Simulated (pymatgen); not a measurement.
# Replacing Cs by Rb in Cs₂HgCl₄: what the powder lines tell

Cs₂HgCl₄ in the monoclinic space group P2₁/c, with a = 9.710 Å, b = 7.469 Å, c = 26.899 Å and β = 90.4°. Kinematic patterns for Cu Kα radiation (1.5418 Å), with 10 %, 30 % and 40 % of the Cs atoms replaced at random by Rb. Each pattern is scaled to its strongest line.

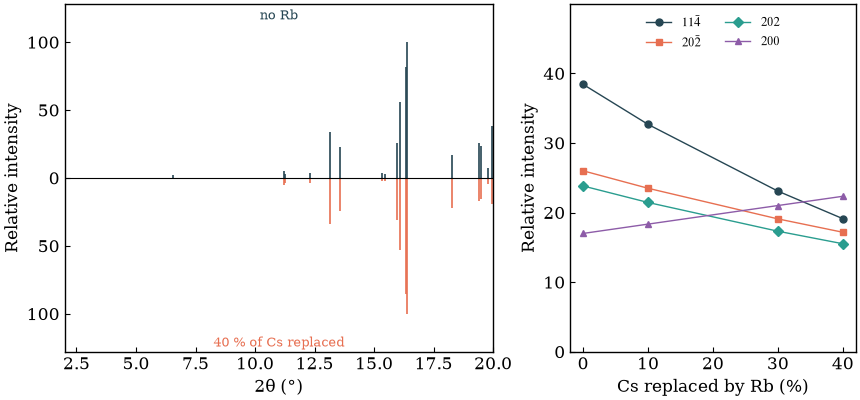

(114̄) at 19.94° changes most, from 38 % of the strongest line to 19 %. Rb has 37 electrons, Cs 55, so the site scatters X-rays less strongly, and lines in which it adds to or cancels the other atoms grow or fade. The cell was kept fixed, so the lines stay where they are; in a real solid solution the lattice constants would change too and shift them.

Unless a measurement is named, the values are calculated.

Measured cost of the runs behind these results (pymatgen, X-ray powder pattern, Cs2HgCl4): 3 runs, 2.3 s each, on 1 thread of Arm Neoverse N1, shared host.
